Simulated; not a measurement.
# Electron bands of WSe₂, by element

Three layers of WSe₂, with a = 3.290 Å in the plane. Calculated with the LDA functional and spin–orbit coupling (a plane-wave cutoff of 420 eV and 12 × 12 × 1 k-points). The size of the dots shows how much of each state lies on each element, as shares of the weight projected on atoms.

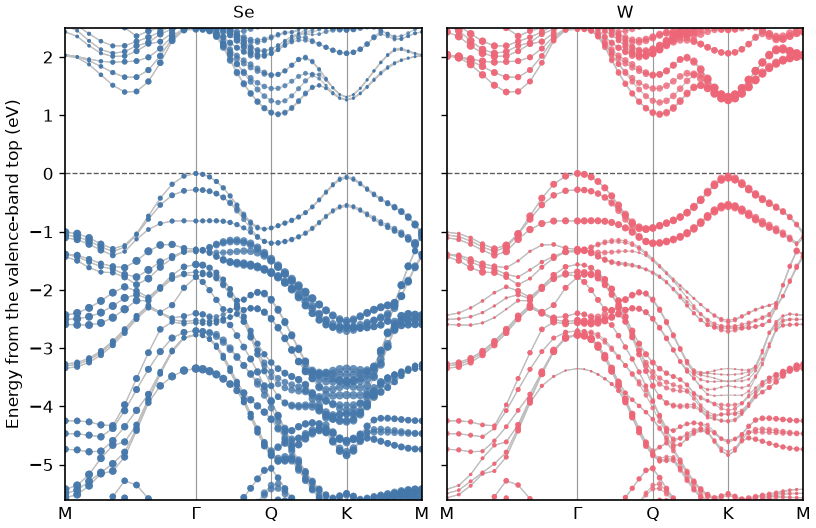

At the valence-band top, at Γ, 64 % of the weight lies on W and 36 % on Se. At the conduction-band bottom, between Q and K (about 9 % of the way from Q), 61 % of the weight lies on W and 39 % on Se. Along this path the valence-band top lies at Γ and the conduction-band bottom between Q and K (about 9 % of the way from Q). The gap between them is 1.01 eV and indirect; the smallest vertical gap is 1.30 eV, at K. Gaps from LDA tend to fall short of measured ones, often by a third or more.

Cost of the run (SCF and bands, LDA+D3(BJ), spin-orbit, WSe2, 9 atoms, k-mesh 12×12×1, cutoff 420 eV): 15 min of wall time on 4 threads of Arm Neoverse N1, shared host.
